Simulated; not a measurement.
# Geometry relaxation of Ta2N

Ta2N (R-3m, 6 atoms in the cell), computed with DFT r2SCAN, scalar-relativistic, plane waves, PAW, no spin polarisation.

The structure derives from a Materials Project entry. It belongs to a series of runs on one base structure; here: 4 of 4 Mo sites taken by Ta, cell and atoms relaxed. Figures and captions count atoms from 1; the log counts them from 0 in places.

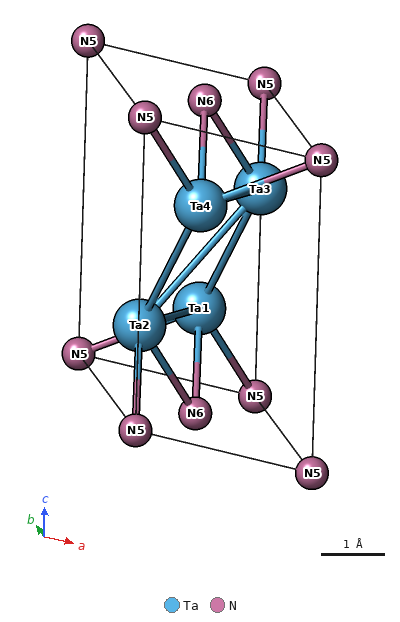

Figure 1. The starting structure (ball-and-stick view of the cell of the calculation, seen slightly off an axis; atoms are numbered from 1 in the order of the input).

**The input**
```yaml
crystal:
  lattice:
    - [-2.989883202, 0.0, 0.0]
    - [0.0, 5.1786296145, -1.0e-10]
    - [1.494941601, -0.8631049359, -5.1625632467]
  atoms:
    - { symbol: Ta, position: [0.6305310512, 0.8768436837, 0.2610621025] }
    - { symbol: Ta, position: [0.1305310512, 0.3768436837, 0.2610621025] }
    - { symbol: Ta, position: [0.8694689488, 0.6231563163, 0.7389378975] }
    - { symbol: Ta, position: [0.3694689488, 0.1231563163, 0.7389378975] }
    - { symbol: "N", position: [1.0, 1.0, 1.0] }
    - { symbol: "N", position: [0.5, 0.5, 0.0] }
basis:
  ecutwfc: 500
kpoints:
  mp_grid: { grid: [12, 8, 12] }
hamiltonian:
  xc: r2scan
scf:
  occupations: { method: gaussian, width: 0.1 }
output:
  forces: true
  stress: true
  eigenvalues: true
relax:
  adjacent_minimum: "off"
  f_tol: 0.015
  max_steps: 60
  cell: { stress_tol: 0.15 }
```

Machine: 1 thread of Arm Neoverse V1, 24 GiB of memory available, shared host.

Launch command:
```bash
dft run input.yaml --threads 1 --pin off --max-ram 2560MiB --backend cpu --events-out ev --progress --plain --runs-dir out
```

**Output**
```
Engine: dft, aarch64-unknown-linux-gnu
Pseudopotentials: kind: paw
Pseudopotential: Ta, paw, valence charge 13, recommended cutoff 500 eV (meta_gga), Ta.paw
Pseudopotential: N, paw, valence charge 5, recommended cutoff 500 eV (meta_gga), N.paw
Functional definition: r2SCAN
  parameter k0 = 0.174
  parameter k1 = 0.065
  parameter a1 = 4.9479
  exchange = r2scan_x(k0 = k0, k1 = k1, a1 = a1)
  correlation = r2scan_c
Crystal: 6 atoms, lattice volume = 79.935 Å³
Basis set: ecut = 500 eV, 2047 PW (Γ), exchange–correlation on 96×160×160 points (64 copies of the dense FFT grid, shifted against one another)
Bands: 38, of which v1, the nominal top of the filled ones, is band 31 counted from 1 (30 counted from 0)
Symmetry: 8 space group operations
Space group: R-3m (ITA 166), of the structure as read, at distance tolerance 4.3e-5 Å
k-points: 320 of 1152
Non-local potential: Ta, projectors of the file, l = 0: 3, l = 1: 2, l = 2: 2, l = 3: 1
Non-local potential: N, projectors of the file, l = 0: 2, l = 1: 2, l = 2: 1
PAW form: soft (Blöchl's): semilocal exchange-correlation on the pseudo side does not see the compensation charge
PAW frozen core: Ta, regenerated for the run's functional (the file was generated under x = pbe(κ = 0.804, μ = 0.2195149727645171), c = pbe(β = 0.06672455060314922))
PAW frozen core: N, regenerated for the run's functional (the file was generated under x = pbe(κ = 0.804, μ = 0.2195149727645171), c = pbe(β = 0.06672455060314922))
PAW one-centre angular grid: Ta, 590 points (default); XC on 160 Gauss nodes
PAW one-centre angular grid: N, 302 points (default); XC on 160 Gauss nodes
Initial density: superposition of atomic densities (neutral atoms: chi_scale 0, normalization atom), corrected by the library's trained network
Initial wavefunctions: pseudopotential atomic-orbital guess
Functional: x = r2scan, c = r2scan; τ floored in thin density (d = 2e-4 eV/Å³)
SCF iter   1: F=—  HF=-40551.789414 eV  |F-HF|=—  |Δ(HF+E_count)|=         —  Δρ=1.20e-2  dr2=8.22e-2  dr2_τ=3.19e-1  ethr=1.77e-3  ⟨swp⟩=5.6  Hψ=48685  notcnv=0
preconditioner: auto → Kerker (q_TF=auto, 2.615 Å⁻¹)  [metal: Δε(μ)=0.005 eV  Ē_g=8.362 eV  σ=0.100 eV  W_gap=0.03  n_scr=28 (ndim 8)  ℏωp=22.7 eV  f_vac=0.000  D(μ)=3.22/eV (n_scr^D=28)]
SCF iter   2: F=—  HF=-40551.979498 eV  |F-HF|=—  |Δ(HF+E_count)|=   1.90e-1  Δρ=8.40e-3  dr2=4.27e-2  dr2_τ=1.60e-3  ethr=1.33e-4  ⟨swp⟩=2.0  Hψ=21177  notcnv=0  defer=515
SCF iter   3: F=—  HF=-40551.985894 eV  |F-HF|=—  |Δ(HF+E_count)|=   6.40e-3  Δρ=3.95e-3  dr2=1.60e-2  dr2_τ=1.51e-3  ethr=6.89e-5  ⟨swp⟩=2.0  Hψ=17522  notcnv=0  defer=515
SCF iter   4: F=—  HF=-40551.983745 eV  |F-HF|=—  |Δ(HF+E_count)|=   2.15e-3  Δρ=1.81e-3  dr2=3.97e-3  dr2_τ=7.50e-5  ethr=2.58e-5  ⟨swp⟩=2.0  Hψ=13090  notcnv=0  defer=515
SCF iter   5: F=—  HF=-40551.983103 eV  |F-HF|=—  |Δ(HF+E_count)|=   6.42e-4  Δρ=3.89e-4  dr2=2.56e-4  dr2_τ=5.31e-6  ethr=6.41e-6  ⟨swp⟩=2.0  Hψ=15231  notcnv=0  defer=515
SCF iter   6: F=—  HF=-40551.983075 eV  |F-HF|=—  |Δ(HF+E_count)|=   2.83e-5  Δρ=4.91e-5  dr2=2.75e-6  dr2_τ=9.50e-8  ethr=4.13e-7  ⟨swp⟩=2.0  Hψ=16057  notcnv=0  defer=515
SCF iter   7: F=—  HF=-40551.983068 eV  |F-HF|=—  |Δ(HF+E_count)|=   6.79e-6  Δρ=2.93e-5  dr2=6.84e-7  dr2_τ=4.69e-8  ethr=4.43e-9  ⟨swp⟩=2.1  Hψ=18602  notcnv=0  defer=516
SCF iter   8: F=-40551.983068 eV  HF=-40551.983068 eV  |F-HF|=5.24e-8  |Δ(HF+E_count)|=   4.13e-8  Δρ=1.04e-5  dr2=9.36e-8  dr2_τ=6.35e-9  ethr=1.61e-10  ⟨swp⟩=9.4  Hψ=54942  notcnv=0
SCF 1 converged in 8 iterations: F = -40551.983068 eV  dr2 = 9.36e-8
  greatest PAW one-centre occupation: 0.998 electrons in one spin orbital (limit 2), on the Ta atom at site 3 (counted from 0), in its partial waves of l = 0
relax step   1: F+E_penalty+E_count = -40551.98306802 eV  Δ(F+E_penalty+E_count) = +0.000e0 eV  max|allowed force component| = 1.378e-2 eV/Å  Δτ_max = 0.0000 Å  P = -0.088 GPa  Ω = 79.935 Å³  (8 SCF iters, dr2 threshold 1.00e-7 eV, accepted)
Initial density: handed on by an earlier stage of this run
Initial wavefunctions: pseudopotential atomic-orbital guess (no wavefunctions were taken with the density)
iter 1 solved again at ethr=2.02e-8 eV; its pass at ethr=3.10e-3 eV (dr2=1.25e-5 eV) is discarded
SCF iter   1: F=—  HF=-40551.983067 eV  |F-HF|=—  |Δ(HF+E_count)|=         —  Δρ=1.07e-5  dr2=1.00e-7  dr2_τ=6.65e-9  ethr=2.02e-8  ⟨swp⟩=4.0  Hψ=86927  notcnv=0
preconditioner: auto → Kerker (q_TF=auto, 2.615 Å⁻¹)  [metal: Δε(μ)=0.003 eV  Ē_g=8.322 eV  σ=0.100 eV  W_gap=0.02  n_scr=28 (ndim 8)  ℏωp=22.7 eV  f_vac=0.000  D(μ)=3.25/eV (n_scr^D=28)]
SCF iter   2: F=—  HF=-40551.983068 eV  |F-HF|=—  |Δ(HF+E_count)|=   5.77e-7  Δρ=4.28e-6  dr2=1.09e-8  dr2_τ=3.00e-9  ethr=1.61e-10  ⟨swp⟩=2.0  Hψ=16857  notcnv=0
SCF iter   3: F=—  HF=-40551.983068 eV  |F-HF|=—  |Δ(HF+E_count)|=   2.66e-9  Δρ=2.31e-6  dr2=4.02e-9  dr2_τ=1.36e-10  ethr=1.76e-11  ⟨swp⟩=1.0  Hψ=12172  notcnv=0
SCF iter   4: F=-40551.983068 eV  HF=-40551.983068 eV  |F-HF|=1.46e-10  |Δ(HF+E_count)|=   1.05e-9  Δρ=3.29e-7  dr2=2.48e-10  dr2_τ=3.40e-12  ethr=1.00e-12  ⟨swp⟩=4.7  Hψ=54315  notcnv=0
SCF 2 converged in 4 iterations: F = -40551.983068 eV  dr2 = 2.48e-10
relax step   2: F+E_penalty+E_count = -40551.98306806 eV  Δ(F+E_penalty+E_count) = -4.460e-8 eV  max|allowed force component| = 1.385e-2 eV/Å  Δτ_max = 0.0000 Å  P = -0.088 GPa  Ω = 79.935 Å³  stress off target by 1.24e-1 GPa  SCF on the basis re-selected at this cell (its energy is not comparable with the rows above)  (4 SCF iters)
```

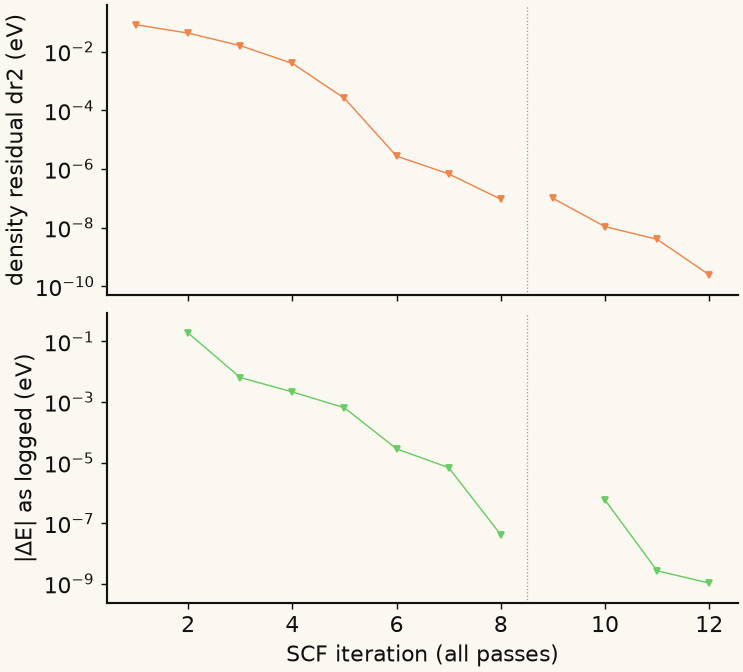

Figure 2. Convergence of the self-consistent field: density residual dr2 and size of the energy change against the SCF iteration. The dotted lines part the SCF passes of the relaxation: geometry steps, rejected trials and re-solves on a re-selected basis. The passes take 8 and 4 iterations.

```
basis re-selected at this cell: Δ(F+E_penalty+E_count) = -4.460e-8 eV, ΔP = +0.000 GPa vs the last step (what re-selecting the basis moved, of the pressure what is left beyond the Pulay correction that the steps carried, after the strain that the cell walked since its last selection, with what the two solves' SCF thresholds leave and, on support functions, any second-order correction that the steps lacked; it is no measure of the basis error at this ecutwfc). This SCF's stress stands 1.24e-1 GPa from its target on what of the cell is left free (relax.cell.stress_tol is 1.50e-1 GPa) and its largest allowed force component is 1.39e-2 eV/Å (relax.f_tol is 1.50e-2 eV/Å): within both
SCF converged after 4 iterations
Free energy (F): -40551.983068 eV
Harris-Foulkes:  -40551.983068 eV  (|F-HF|=1.46e-10)
Internal energy: -40551.966814 eV  (E = F + TS)
E sigma→0 (E₀):  -40551.974941 eV
Entropy (-TS):   -0.016254 eV (-2.709 meV/atom)
Fermi energy:    19.514014 eV
--- Per-component energies (eV) ---
  E_band       = -388.168651
  E_kinetic    = 1736.194137
  E_local      = -2408.779940  (includes V_loc(G=0)·N_el)
  E_nonlocal   = 147.245262
  E_hartree    = 832.622675
  E_xc         = -940.065159
  E_vxc        = -1060.419801  (∫ρ·V_xc dr)
  E_paw        = -33949.933279  (= ΣΔE_a)
  E_vpaw       = -521.561106  (= ΣTr[D̂ρ^β])
  E_aug_tail   = 0.000371  (compensation charges beyond the density's cutoff)
  E_vtau       = 53.906863  (kinetic-family band-sum trace: ∫τ·v_τ [+ j·A + Jᵃ·Aᵃ] dr)
  E_ewald      = -5966.166630
  E_core_change = -3.084250  (= ΣΔE_core)
  E_smearing   = -0.016254  (= −TS)
  E_closure    = 0.000000  (closes the sum)
  Σ components = -40551.983068   (vs F -40551.983068, Δ=0.00e0)
--- Forces (eV/Å), atoms counted from 1 ---
  atom   1  Ta     0.00000000    -0.00195416    -0.01385406
  atom   2  Ta     0.00000000    -0.00195416    -0.01385406
  atom   3  Ta     0.00000000     0.00195416     0.01385406
  atom   4  Ta     0.00000000     0.00195416     0.01385406
  atom   5  N      0.00000000    -0.00000000    -0.00000000
  atom   6  N      0.00000000     0.00000000     0.00000000
  max |Σ_I F_I| component: 2.08e-17 eV/Å
--- Stress (GPa, compression-positive) ---
       -0.124327       0.000000       0.000000
        0.000000      -0.052072       0.033455
        0.000000       0.033454      -0.087291
  P = ⅓ Tr σ = -0.0879 GPa (-0.879 kbar)
--- Band table (eV; the first three rows and the last of 320) ---
  k-point 0: bands = ["-50.5018", "-50.4387", "-50.4091", "-50.4024", "-16.8630", "-16.8394", "-16.8273", "-16.2871", "-16.2480", "-16.1820", "-16.1528", "-16.0135", "-16.0132", "-15.9850", "-15.9311", "-15.9308", "1.5347", "2.5208", "11.1270", "11.4661", "12.5994", "14.1044", "14.2951", "14.2981", "14.2982", "15.7070", "17.1678", "18.6834", "18.7570", "19.0232", "19.4313", "19.4314", "20.0688", "21.0770", "21.9130", "21.9132", "22.0259", "22.0261"]
  k-point 1: bands = ["-50.5009", "-50.4397", "-50.4099", "-50.4016", "-16.8615", "-16.8491", "-16.8154", "-16.3028", "-16.2206", "-16.1942", "-16.1404", "-16.0124", "-16.0121", "-16.0010", "-15.9322", "-15.9319", "1.5483", "2.5171", "11.0689", "11.4217", "12.6208", "14.0892", "14.3068", "14.3068", "14.3888", "15.7035", "17.1536", "18.5529", "18.6624", "19.2325", "19.4487", "19.4488", "20.1640", "21.1502", "21.5946", "21.5948", "22.3186", "22.3187"]
  k-point 2: bands = ["-50.4981", "-50.4425", "-50.4116", "-50.3998", "-16.8931", "-16.8117", "-16.8081", "-16.3157", "-16.2132", "-16.1760", "-16.1212", "-16.0476", "-16.0093", "-16.0090", "-15.9354", "-15.9351", "1.5860", "2.5071", "10.9203", "11.3061", "12.6808", "14.0483", "14.3307", "14.3308", "14.6447", "15.6715", "17.1300", "18.2465", "18.6157", "19.4914", "19.4915", "19.5985", "20.3652", "21.2665", "21.2667", "21.3613", "22.5608", "22.5609"]
  k-point 319: bands = ["-50.4134", "-50.4134", "-50.3981", "-50.3981", "-16.9237", "-16.9237", "-16.8185", "-16.8185", "-16.3167", "-16.3167", "-16.2305", "-16.2305", "-16.1320", "-16.1320", "-16.1038", "-16.1038", "2.4934", "2.4934", "11.1593", "11.1593", "12.7666", "12.7666", "13.9941", "13.9941", "15.5903", "15.5903", "17.1090", "17.1090", "18.6914", "18.6914", "19.9843", "19.9843", "21.6849", "21.6849", "23.9700", "23.9700", "24.4155", "24.4155"]
--- Relaxed structure (1 steps of the walk, 1 accepted, 1 SCFs on fresh bases) ---
  F+E_penalty+E_count = -40551.98306806 eV   max|allowed force component| = 1.385e-2 eV/Å   (the final SCF, on the basis selected at the relaxed cell)
  cell:  # Å, volume = 79.9345 Å³
    - [-2.989883202, 0.0, 0.0]
    - [0.0, 5.1786296145, -1.0e-10]
    - [1.494941601, -0.8631049359, -5.1625632467]
  atoms:
    - { symbol: Ta, position: [0.63053105125, 0.8768436836999999, 0.2610621025] }
    - { symbol: Ta, position: [0.13053105125, 0.3768436837, 0.26106210250000006] }
    - { symbol: Ta, position: [0.86946894875, 0.6231563163000001, 0.7389378975] }
    - { symbol: Ta, position: [0.36946894875, 0.12315631629999998, 0.7389378975] }
    - { symbol: N, position: [1.0, 1.0, 1.0000000000000002] }
    - { symbol: N, position: [0.5, 0.5, 3.2311742677852644e-27] }
```

**Trajectory as extended XYZ (Å, eV, eV/Å), 2 frames, from step=1 to step=2**
```
6
Lattice="-2.9899 0.0000 0.0000 0.0000 5.1786 0.0000 1.4949 -0.8631 -5.1626" Properties=species:S:1:pos:R:3:forces:R:3 step=1 energy=-40551.98307 pressure_GPa=-0.09
Ta   -1.4949    4.3155   -1.3478    0.0000  -0.0020  -0.0138
Ta    0.0000    1.7262   -1.3478    0.0000  -0.0020  -0.0138
Ta   -1.4949    2.5893   -3.8148    0.0000   0.0020   0.0138
Ta    0.0000    0.0000   -3.8148    0.0000   0.0020   0.0138
N    -1.4949    4.3155   -5.1626    0.0000   0.0000   0.0000
N    -1.4949    2.5893    0.0000    0.0000   0.0000   0.0000
6
Lattice="-2.9899 0.0000 0.0000 0.0000 5.1786 0.0000 1.4949 -0.8631 -5.1626" Properties=species:S:1:pos:R:3:forces:R:3 step=2 energy=-40551.98307 pressure_GPa=-0.09
Ta   -1.4949    4.3155   -1.3478    0.0000  -0.0020  -0.0139
Ta    0.0000    1.7262   -1.3478    0.0000  -0.0020  -0.0139
Ta   -1.4949    2.5893   -3.8148    0.0000   0.0020   0.0139
Ta    0.0000    0.0000   -3.8148    0.0000   0.0020   0.0139
N    -1.4949    4.3155   -5.1626    0.0000   0.0000   0.0000
N    -1.4949    2.5893    0.0000    0.0000   0.0000   0.0000
```

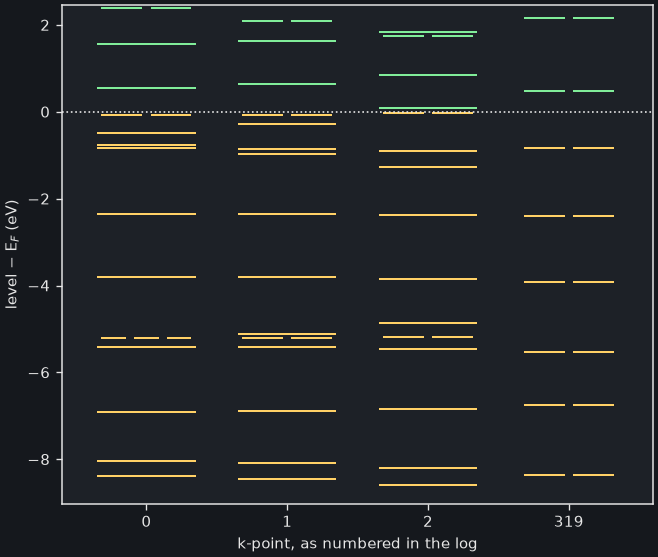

Figure 3. Kohn–Sham levels near the Fermi level (dotted) at the few k-points that the log prints; levels within 0.02 eV of each other stand side by side. The system is metallic on the full mesh.

**Key numbers**

| quantity | value |
| --- | --- |
| outcome | converged |
| space group (tolerance 0.01 Å) | R-3m (166) |
| electrons treated | 62 |
| free energy | −40551.9831 eV |
| Fermi energy | 19.514 eV |
| gap on the k-point mesh | none (metallic) |
| pressure | −0.09 GPa |
| final volume | 79.93 Å³ |
| largest force (length of the vector) at the end | 0.014 eV/Å |
| final cell | a = 2.990 Å, b = 5.179 Å, c = 5.444 Å, α = 99.12°, β = 105.94°, γ = 90.00° |
| wall time | 4.6 min |
| peak memory | 1.2 GiB |

**Remarks**

Spin–orbit coupling is left out, which matters for Ta.
